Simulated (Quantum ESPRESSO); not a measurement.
# Bands of ZnSe along high-symmetry lines

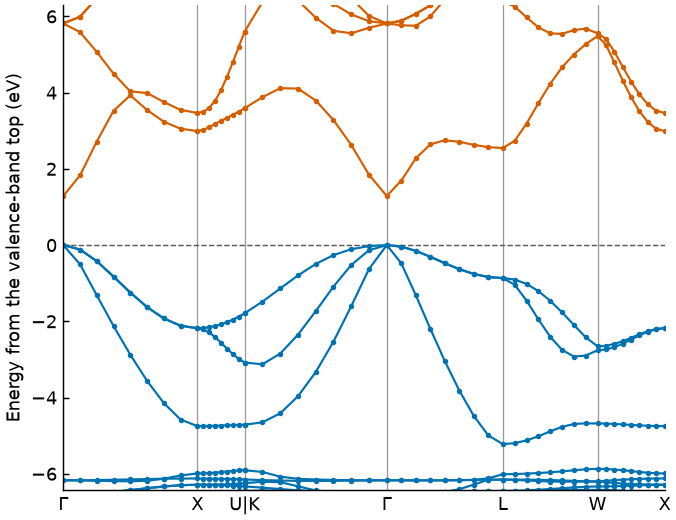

Stilleite (ZnSe), cubic, space group F4̄3m (No. 216); a = 5.668 Å. The bands below were computed with PBE in Quantum ESPRESSO (a plane-wave cutoff of 1061 eV). Dots are the computed points. Zero is the top of the valence band.

Both band edges lie at Γ on this path. The smallest gap on the path, 1.29 eV, is a vertical one to within 0.01 eV. The top valence bands (3 of them) reach down to −5.2 eV. Gaps from PBE tend to fall short of measured ones, often by a third or more. Spin–orbit coupling isn't included.

Measured cost of this study's runs, whether or not they are used above (Quantum ESPRESSO's pw.x, PBE, ZnSe, 2 atoms, cutoff 78 Ry), all on 4 MPI ranks of Arm Neoverse V1, shared host:

| run | k-mesh | wall time |
| --- | --- | --- |
| SCF | 6×6×6 | 7.8 s |
| bands at fixed density | – | 5.9 s |

Each time is that of one step. Some steps read the files of earlier runs, which need not all be listed here.

[This study's Quantum ESPRESSO runs used version 7.5.]
